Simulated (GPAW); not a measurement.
# The band structure of CdBr₂

CdBr₂, trigonal, space group R3̄m (No. 166), with a = 3.950 Å and c = 18.670 Å. The bands below were taken from an LDA calculation by GPAW (a plane-wave cutoff of 450 eV). Dots are the computed points. Zero is the top of the valence band.

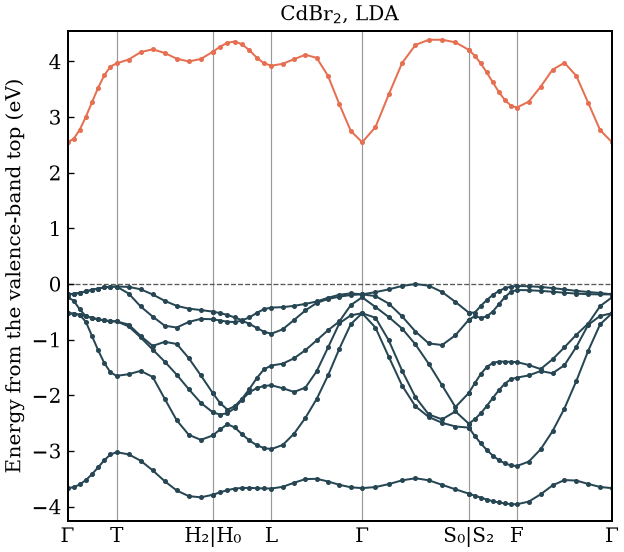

Along this path the valence-band top lies between Γ and S₀ (about 50 % of the way from Γ) and the conduction-band bottom at Γ. That makes an indirect gap of 2.55 eV. Vertical transitions start at 2.73 eV, at Γ. The top valence bands (6 of them) reach down to −4.0 eV. LDA as a rule gives too small a gap, so the measured one is probably larger. The run leaves out spin–orbit coupling, which splits some of these bands by up to a few tenths of an eV.

Wall times in the study that this comes from, which may hold more runs than are used here (GPAW, LDA, CdBr2, 3 atoms, cutoff 450 eV), all on 4 MPI ranks of Arm Neoverse V1, shared host:

| run | k-mesh | wall time |
| --- | --- | --- |
| SCF | 8×8×8 | 30 s |
| bands | – | 27 s |

Each time is that of one step. Some steps read the files of earlier runs, which need not all be listed here.
